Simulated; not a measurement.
# The (110) face of zinc-blende SiC (16-atom slab): surface electronic structure, part 3 of 3

Wanted: the bands by layer, the work function or ionisation potential, and valence spectra of the (110) face of zinc-blende SiC (16-atom slab).

DFT, PBE, plane-wave PAW, default files, scalar-relativistic.

So far, gap on the k-mesh (eV): step 2 (the crystal that the slab is cut from) 1.36.

**4. Layer-resolved bands, DOS and potential (continued)**

The broadened DOS, unweighted empty DOS has structure finer than the step of the table below, so its rows give means over 0.5 eV, whole bins alone (the curve runs from -0.933 to 5.07 eV). Peaks (eV: height): 2.37: 3.82, 4.77: 5.54.

Table of broadened DOS, unweighted empty DOS by E, zero at the valence-band maximum; means over each step:

```csv
E (eV),"broadened DOS, unweighted empty DOS (states/eV/cell)"
-0.5,3.6e-4
0.0,0.0400
0.5,0.302
1.0,0.706
1.5,1.62
2.0,2.98
2.5,3.35
3.0,2.75
3.5,3.42
4.0,3.95
4.5,5.16
```

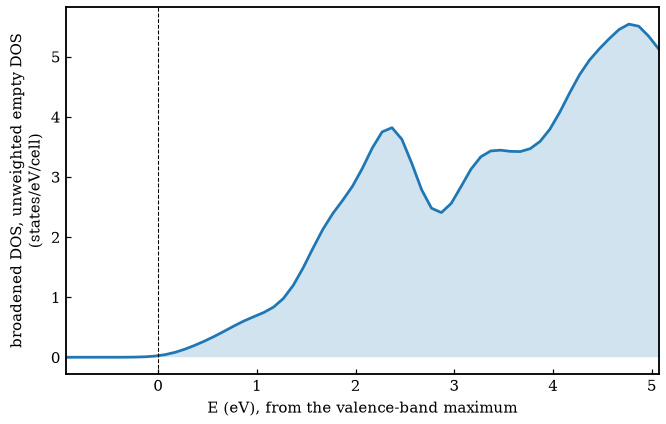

Broadened DOS, unweighted empty DOS, plotted against E.

Recipe: projected DOS times atomic cross section and asymmetry factor (linear light, 54.7° from the polarisation), occupied states only, Fermi edge at 300 K, a Lorentzian width of 0.2 eV growing by 0.03 eV per eV of binding energy, and a resolution of 0.15 eV. Each atom is damped by exp[−depth/(λ cos θ)], θ = 30° from the normal, λ from the universal curve. Curves are cut 10 eV under the photon energy, above any shell that the free atom's threshold puts out of reach, or at the lower edge of the window: 11.2 eV at 21.2 eV, 17.6 eV at 60 eV, 17.6 eV at 150 eV, 17.6 eV at 1486.7 eV and 17.6 eV at 5414.7 eV. Matrix elements of the solid and inelastic losses aren't modelled, nor non-dipole terms, which matter above 3 keV.

How the area divides among the shells (%):

| shell | 21.2 eV | 60 eV | 150 eV | 1486.7 eV | 5414.7 eV |
| --- | --- | --- | --- | --- | --- |
| C 2s | 2.7 | 21.6 | 33.9 | 34.5 | 27.0 |
| C 2p | 94.5 | 59.5 | 30.5 | 3.5 | 0.7 |
| Si 3s | 0.6 | 6.4 | 12.7 | 45.6 | 65.2 |
| Si 3p | 2.2 | 12.5 | 23.0 | 16.4 | 7.1 |

Cross sections used, in Mb an electron:

```
shell  21.2 eV  60 eV  150 eV  1486.7 eV  5414.7 eV
 C 2s     0.58   0.38   0.084     3.1e-4     6.8e-6
 C 2p      2.7   0.33   0.024     9.8e-6     5.9e-8
Si 3s     0.13   0.15   0.041     5.3e-4     2.1e-5
Si 3p     0.15   0.13   0.034     8.8e-5     1.1e-6
```

Regions along c: top from 15.0 to 21.3 Å, middle from 9.6 to 14.2 Å.

States with weight above 0.08 nearest the zero at X of the zone, within the window kept, -7.7 to 1.8 eV (levels that the program groups as degenerate share a row):

```csv
E (eV),"weight, total","weight, top","weight, middle"
-5.34,2.00,0.58,0.68
-3.95,2.00,0.46,0.81
-2.45,2.00,0.68,0.41
-2.29,2.00,0.48,0.77
-2.25,2.00,0.55,0.82
-2.06,2.00,0.46,0.75
-1.93,2.00,0.58,0.62
-1.72,2.00,0.22,1.21
-1.62,2.00,0.19,1.10
-0.44,2.00,0.87,0.14
```

States with weight above 0.08 nearest the zero at Γ of the zone, within the window kept, -7.7 to 1.8 eV (levels that the program groups as degenerate share a row):

```csv
E (eV),"weight, total","weight, top","weight, middle"
-2.13,1.00,0.21,0.40
-1.56,1.00,0.18,0.55
-1.48,1.00,0.29,0.26
-1.46,1.00,0.18,0.49
-1.03,1.00,0.35,0.28
-0.68,1.00,0.24,0.30
-0.51,1.00,0.07,0.67
-0.44,1.00,0.39,0.14
-0.25,1.00,0.33,0.24
1.37,1.00,0.20,0.46
```

States with weight above 0.08 nearest the zero at Y of the zone, within the window kept, -7.7 to 1.8 eV (levels that the program groups as degenerate share a row):

```csv
E (eV),"weight, total","weight, top","weight, middle"
-4.84,2.00,0.64,0.54
-4.43,2.00,0.30,1.06
-3.97,2.00,0.31,1.04
-3.74,2.00,0.28,1.18
-3.47,2.00,0.37,0.90
-2.93,2.00,0.71,0.33
-2.31,2.00,0.52,0.74
-0.28,2.00,0.90,0.12
0.39,2.00,0.78,0.33
1.78,2.00,0.30,1.05
```

States with weight above 0.08 nearest the zero at S of the zone, within the window kept, -7.7 to 1.8 eV (levels that the program groups as degenerate share a row):

```
E (eV)  weight, total  weight, top  weight, middle
 -7.38           2.00         0.39            0.88
 -5.24           2.00         0.28            1.12
 -4.76           2.00         0.40            0.89
 -3.98           2.00         0.56            0.51
 -3.50           2.00         0.60            0.54
 -2.65           2.00         0.52            0.80
 -2.34           2.00         0.49            0.81
 -1.73           2.00         0.35            0.98
  0.00           2.00         0.85            0.15
  1.72           2.00         0.89            0.09
```

The largest force component on a free atom is 0.024 eV/Å, so the atoms are at rest for these settings too.

**5. Core levels by total-energy differences**

System of this step: SiC. The cell holds 32 atoms: 16 C and 16 Si. Cell: a = 4.358 Å, b = 6.163 Å, c = 23.785 Å, α = 90.0°, β = 90.0°, γ = 90.0°. It derives from SiC. How the cell was made: stoichiometric; both faces alike. Regions: L1, 4 atoms (2 Si and 2 C); L2, 4 atoms (2 Si and 2 C); L3, 4 atoms (2 Si and 2 C); mid, 8 atoms (4 C and 4 Si); rest, 12 atoms (6 C and 6 Si). Vacuum lies along c.

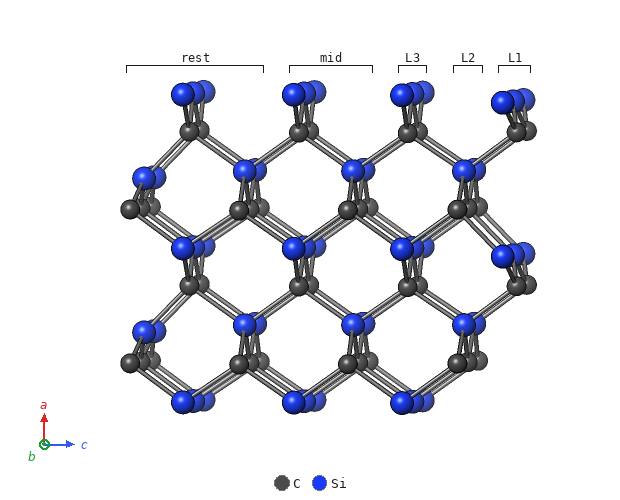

The cell of this step (carbon dark grey, silicon blue). 2×1×1 cells are drawn. Some periodic images of atoms are drawn too.

XPS shifts tell sites apart. Each chosen atom gets a core hole in a self-consistent pass of its own, in a cell repeated 1×2×1 to part the hole from its images.

Contents of input.yaml:

```yaml
crystal:
  lattice:
    - [4.358, 0.0, 0.0]
    - [0.0, 6.1631427048, 0.0]
    - [0.0, 0.0, 23.7854997334]
  atoms:
    - { symbol: C_h, position: [0.7537462506, 0.25, 0.7279634967] }
    - { symbol: C, position: [0.7537462506, 0.75, 0.7279634967] }
    - { symbol: Si_h, position: [0.950485807, 0.0, 0.7175630593] }
    - { symbol: Si, position: [0.950485807, 0.5, 0.7175630593] }
    - { symbol: C_h, position: [0.2551906501, 0.0, 0.6633354744] }
    - { symbol: C, position: [0.2551906501, 0.5, 0.6633354744] }
    - { symbol: Si_h, position: [0.5005531299, 0.25, 0.6650096848] }
    - { symbol: Si, position: [0.5005531299, 0.75, 0.6650096848] }
    - { symbol: C_h, position: [0.7468210596, 0.25, 0.5977002731] }
    - { symbol: C, position: [0.7468210596, 0.75, 0.5977002731] }
    - { symbol: Si_h, position: [0.9977190779, 0.0, 0.597107442] }
    - { symbol: Si, position: [0.9977190779, 0.5, 0.597107442] }
    - { symbol: C_h, position: [0.25, 0.0, 0.53238918] }
    - { symbol: C, position: [0.25, 0.5, 0.53238918] }
    - { symbol: Si, position: [0.5, 0.25, 0.53238918] }
    - { symbol: Si, position: [0.5, 0.75, 0.53238918] }
    - { symbol: Si, position: [1.0, 0.0, 0.46761082] }
    - { symbol: Si, position: [1.0, 0.5, 0.46761082] }
    - { symbol: C, position: [0.75, 0.25, 0.46761082] }
    - { symbol: C, position: [0.75, 0.75, 0.46761082] }
    - { symbol: C, position: [0.2468210596, 0.0, 0.4022997269] }
    - { symbol: C, position: [0.2468210596, 0.5, 0.4022997269] }
    - { symbol: Si, position: [0.4977190779, 0.25, 0.402892558] }
    - { symbol: Si, position: [0.4977190779, 0.75, 0.402892558] }
    - { symbol: C, position: [0.7551906501, 0.25, 0.3366645256] }
    - { symbol: C, position: [0.7551906501, 0.75, 0.3366645256] }
    - { symbol: Si, position: [1.0005531299, 0.0, 0.3349903152] }
    - { symbol: Si, position: [1.0005531299, 0.5, 0.3349903152] }
    - { symbol: C, position: [0.2537462506, 0.0, 0.2720365033] }
    - { symbol: C, position: [0.2537462506, 0.5, 0.2720365033] }
    - { symbol: Si, position: [0.450485807, 0.25, 0.2824369407] }
    - { symbol: Si, position: [0.450485807, 0.75, 0.2824369407] }
kpoints:
  mp_grid: { grid: [10, 6, 1] }
scf:
  occupations: { method: fermi_dirac, width: 0.05 }
  n_extra_bands: 13
hamiltonian:
  xc: pbe
  pseudopotentials: { kind: paw }
output:
  forces: true
  write_potential: true
  volumetric_format: []
  core_levels:
    shells: { C_h: "1s", Si_h: "2p" }
    counted_from: conduction_bottom
    add_spin: always
```

Started as:

```
$ dft run input.yaml --threads 4 --pin off --max-ram 14336MiB --backend cpu --events-out ev --progress --plain --runs-dir out
```

Numbers of over 12 decimals in the logs are rounded to 6 here.

The log of the run:

```text
[...]
Crystal: 32 atoms, lattice volume = 638.854 Å³
Basis set: ecut = 420 eV, 12517 PW (Γ), exchange–correlation on 60×90×320 points (8 copies of the dense FFT grid, shifted against one another)
Bands: 77, of which v1, the nominal top of the filled ones, is band 64 counted from 1 (63 counted from 0)
Symmetry: 1 space group operations
[...]
k-points: 32 of 60 (time reversal used)
[...]
SCF iter   1: F=—  HF=-14184.705911 eV  |F-HF|=—  |Δ(HF+E_count)|=         —  Δρ=4.27e-3  dr2=1.55e-1  ethr=1.77e-3  ⟨swp⟩=9.7  Hψ=15356  notcnv=0  defer=41
[...]
SCF iter   8: F=-14184.676065 eV  HF=-14184.676065 eV  |F-HF|=5.08e-9  |Δ(HF+E_count)|=   8.78e-8  Δρ=1.62e-6  dr2=2.01e-8  ethr=7.81e-11  ⟨swp⟩=25.2  Hψ=26135  notcnv=0
SCF 1 converged in 8 iterations: F = -14184.676065 eV  dr2 = 2.01e-8
[...]
── core hole 1/7: 1s of C_h 0 ──
── 1s of C_h 0: 281.386 eV over the cell without the hole, in 18 iterations ──
── core hole 2/7: 2p of Si_h 2 ──
── 2p of Si_h 2: 99.685 eV over the cell without the hole, in 20 iterations ──
── core hole 3/7: 1s of C_h 4 ──
── 1s of C_h 4: 282.169 eV over the cell without the hole, in 19 iterations ──
── core hole 4/7: 2p of Si_h 6 ──
── 2p of Si_h 6: 100.299 eV over the cell without the hole, in 16 iterations ──
── core hole 5/7: 1s of C_h 8 ──
── 1s of C_h 8: 282.218 eV over the cell without the hole, in 14 iterations ──
── core hole 6/7: 2p of Si_h 10 ──
── 2p of Si_h 10: 100.537 eV over the cell without the hole, in 13 iterations ──
── core hole 7/7: 1s of C_h 12 ──
── 1s of C_h 12: 282.331 eV over the cell without the hole, in 14 iterations ──
SCF converged after 8 iterations
Free energy (F): -14184.676065 eV
[...]
Internal energy: -14184.674086 eV  (E = F + TS)
E sigma→0 (E₀):  -14184.675075 eV
Entropy (-TS):   -0.001979 eV (-0.062 meV/atom)
Fermi energy:    2.704563 eV
[...]
--- Forces (eV/Å), atoms counted from 1 ---
  atom   1  C_h      0.02429991    -0.00000020     0.01297143
  atom   2  C        0.02429765     0.00000018     0.01297418
  atom   3  Si_h     0.00534353     0.00000286    -0.00606314
  atom   4  Si       0.00534397    -0.00000282    -0.00606335
  atom   5  C_h     -0.00202008     0.00000089     0.01193674
  atom   6  C       -0.00201986    -0.00000083     0.01193721
  atom   7  Si_h    -0.01641808     0.00000024    -0.00765053
  atom   8  Si      -0.01641999    -0.00000027    -0.00765167
  atom   9  C_h     -0.00823987    -0.00000032    -0.00196986
  atom  10  C       -0.00824034     0.00000029    -0.00197036
  atom  11  Si_h     0.00395603     0.00000042    -0.00349467
  atom  12  Si       0.00395585    -0.00000039    -0.00349432
  atom  13  C_h     -0.01109174     0.00000014     0.11535175
  atom  14  C       -0.01109078     0.00000000     0.11535184
  atom  15  Si       0.00417801    -0.00000012     0.17812955
  atom  16  Si       0.00417794     0.00000009     0.17812904
  atom  17  Si       0.00417699    -0.00000013    -0.17814118
  atom  18  Si       0.00417707     0.00000012    -0.17814185
  atom  19  C       -0.01109241    -0.00000018    -0.11534031
  atom  20  C       -0.01109252     0.00000025    -0.11534042
  atom  21  C       -0.00824136     0.00000003     0.00198728
  atom  22  C       -0.00823981    -0.00000009     0.00198726
  atom  23  Si       0.00395883     0.00000058     0.00348084
  atom  24  Si       0.00395942    -0.00000054     0.00348060
  atom  25  C       -0.00202056     0.00000028    -0.01191712
  atom  26  C       -0.00202058    -0.00000022    -0.01191660
  atom  27  Si      -0.01642565    -0.00000045     0.00764463
  atom  28  Si      -0.01642497     0.00000043     0.00764414
  atom  29  C        0.02428716     0.00000088    -0.01297020
  atom  30  C        0.02428948    -0.00000089    -0.01297000
  atom  31  Si       0.00535429     0.00000182     0.00606449
  atom  32  Si       0.00535517    -0.00000180     0.00606498
  max |Σ_I F_I| component: 4.04e-5 eV/Å
--- Band table (eV; the first three rows and the last of 32) ---
  k-point 0: bands = [... 60 lower, 2.0261, 2.1839, 2.1839, 2.2111, 2.8552, 2.8553, 3.8289, 4.2394, ... 9 higher]
  k-point 1: bands = [... 60 lower, 1.9074, 1.9868, 2.0105, 2.1213, 3.1875, 3.4001, 4.2524, 4.2704, ... 9 higher]
  k-point 2: bands = [... 60 lower, 1.7257, 1.7863, 1.9128, 1.9170, 3.9496, 4.1957, 4.7954, 4.8959, ... 9 higher]
  k-point 31: bands = [... 60 lower, 2.3036, 2.3036, 2.3036, 2.3036, 4.6919, 4.6919, 4.6919, 4.6919, ... 9 higher]
--- Core levels from the conduction bottom, as differences alone (as output.core_levels.counted_from types it; a hole's nearest image at 4.4 Å) ---
  the holes have spin, as output.core_levels.add_spin types it
  atom         alike  shell      binding/eV   shift/eV difference/eV images/eV   SCF
  C_h 0            1     1s               –     +0.000       281.386         –    18
  Si_h 2           1     2p               –     +0.000        99.685         –    20
  C_h 4            1     1s               –     +0.783       282.169         –    19
  Si_h 6           1     2p               –     +0.614       100.299         –    16
  C_h 8            1     1s               –     +0.832       282.218         –    14
  Si_h 10          1     2p               –     +0.852       100.537         –    13
  C_h 12           1     1s               –     +0.945       282.331         –    14
  the dataset of C_h with a 1s hole: scattering error 0.003 eV (0.001 eV in the local channel); free atom: scalar-relativistic, large and small components
  the dataset of Si_h with a 2p hole: scattering error 0.000 eV (0.000 eV in the local channel); free atom: scalar-relativistic, large and small components
  the two lines of Si_h's 2p: 2p1/2 +0.408 eV and 2p3/2 -0.204 eV off its levels, 1 : 2 in strength
```

Elapsed: 37 min, on 4 threads of Intel Xeon at 2.50GHz (Skylake/Cascade Lake), shared host; peak memory 3.1 GiB; 2.4 h of CPU time.

Numbers from this step:

```yaml
free_energy: -14184.6761 eV
energy_at_zero_smearing: -14184.6751 eV
smearing_term_ts: 0.001979 eV
symmetry_operations: 1
```

Levels are total-energy differences with one electron taken from the core. The electron stays in the lowest empty state, so these are excitation energies, not binding energies. The hole's nearest image is 4.4 Å away.

```
atom   region  shell  level (eV)  shift (eV)     j lines (eV)  doubts
  C1  layer 1     1s      281.39       -0.95                -       -
 Si3  layer 1     2p       99.69       -0.85   100.09 / 99.48       -
  C5  layer 2     1s      282.17       -0.16                -       -
 Si7  layer 2     2p      100.30       -0.24  100.71 / 100.09       -
  C9  layer 3     1s      282.22       -0.11                -       -
Si11  layer 3     2p      100.54       +0.00  100.94 / 100.33       -
 C13   middle     1s      282.33       +0.00                -       -
```

Levels of p, d and f shells are means over their two j lines, weighted by degeneracy; the splitting comes from the atom's own solve. Shifts count from the last listed atom of each element. With the electron kept in the cell, its attraction to the hole differs by site and enters these shifts.

The C 1s lines of the listed atoms alone (other atoms of the cell aren't counted), as Gaussians 0.3 eV wide, no depth weighting. Table of intensity by C 1s level; read off at these points:

| C 1s level (eV) | intensity (%) |
| --- | --- |
| 280.80 | 0.00102 |
| 281.00 | 0.397 |
| 281.20 | 13.2 |
| 281.40 | 37.9 |
| 281.60 | 9.31 |
| 281.80 | 0.959 |
| 282.00 | 26.1 |
| 282.20 | 97.4 |
| 282.23 | 100.0 |
| 282.40 | 54.1 |
| 282.60 | 4.70 |
| 282.80 | 0.0461 |
| 283.00 | 0 |

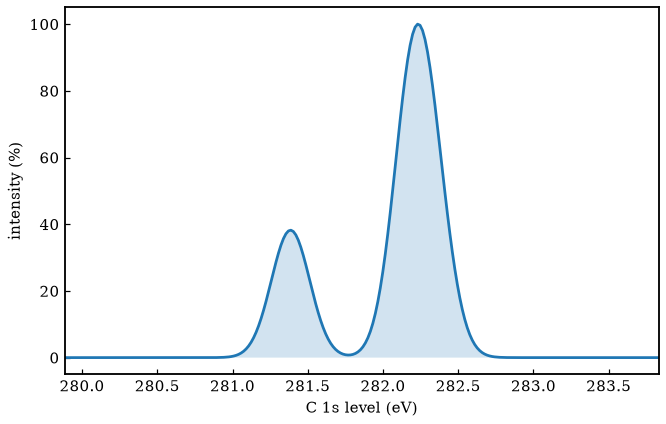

Intensity, plotted against C 1s level.

The Si 2p lines of the listed atoms alone (other atoms of the cell aren't counted), as Gaussians 0.5 eV wide, no depth weighting. Table of intensity by Si 2p level; read off at these points:

```csv
Si 2p level (eV),intensity (%)
98.500,0.00107
98.750,0.123
99.000,3.53
99.250,25.4
99.500,47.0
99.750,40.1
100.000,78.1
100.185,100.0
100.250,97.3
100.500,61.4
100.750,44.7
101.000,31.3
101.250,9.01
101.500,0.774
101.750,0.0175
102.000,1.0e-4
```

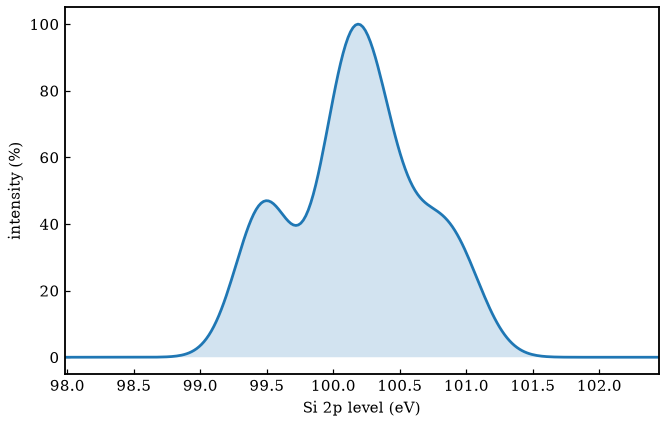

Intensity against Si 2p level.

**6. What came out**

| Quantity | Value |
| --- | --- |
| ionisation potential | 5.54 eV |
| electron affinity (Kohn–Sham) | 5.15 eV |
| states held at the top | -0.28 eV at Y (45 % on each face); 1.72 eV at S (45 % on each face) |
| C core shifts among the listed atoms, from the last listed one | -0.95 to +0.00 eV |
| Si core shifts among the listed atoms, from the last listed one | -0.85 to +0.00 eV |

**Reading.** The valence top of the (110) face of zinc-blende SiC (16-atom slab) lies 5.54 eV below the vacuum and the lowest empty level 5.15 eV. The gap on the path is indirect, from S to Y. 2 levels of weight over 0.3 between −3.0 and 1.8 eV at the labelled points keep to the outer layers (over 36 % in the top region, under 6 % in the middle), as surface states do; of these the nearest to the zero is at -0.28 eV (Y). Core shifts: C -0.95 to +0.00 eV; Si -0.85 to +0.00 eV. Among the sites run, the most bound C 1s level is that of C13 (middle), bonded to 4 Si; the least bound, 0.95 eV shallower, that of C1 (layer 1), bonded to 3 Si. Electronegativity alone would give the other order, so something outweighs it here, such as the screening of the hole. Among the sites run, the most bound Si 2p level is that of Si11 (layer 3), bonded to 4 C; the least bound, 0.85 eV shallower, that of Si3 (layer 1), bonded to 3 C. That is the order that electronegative neighbours give as a rule, though screening of the hole enters too. These are excitation energies with the electron kept in the cell, so its attraction to the hole, which differs by site, enters the order. At 21.2 eV the valence spectrum has its highest listed peaks within 10.8 eV at 0.3 eV (C 2p), 2.8 eV (C 2p), 3.7 eV (C 2p) and 7.5 eV (C 2p). At 1486.7 eV the valence spectrum has its highest listed peaks within 13 eV at 3.0 eV (mixed, Si 3p leading), 3.8 eV (mixed, Si 3p leading), 5.5 eV (mixed, Si 3s leading), 7.5 eV (Si 3s) and 11.9 eV (C 2s). The shell named is the one with most of the intensity, cross sections included, not always the one with most states there. In the main run, from 1486.7 eV towards hard X-rays the Si 3s share grows by 20 points, as its cross section falls more slowly with photon energy than those of the shells it gains on. The slab's own atoms span 10.8 Å, so bulk bands appear as a few quantum-well levels, and states of the two faces can mix. The affinity uses the Kohn–Sham gap, which is too small, so the true affinity is lower and the true ionisation potential usually higher.

[Logs are printed without paths, hosts, clocks, repeated set-up lines and the standing remarks that a program may print on its own settings, such as how far it seeks lower states.]

[Hosts, paths, dates, database ids (printed as entryN), source tags and the programs' standing remarks are cut or masked in the printed files.]

[Maps of the electrostatic potential energy from the program leave out the sawtooth potential of an applied field or a dipole correction, so their vacuum need not be flat; work functions include it.]
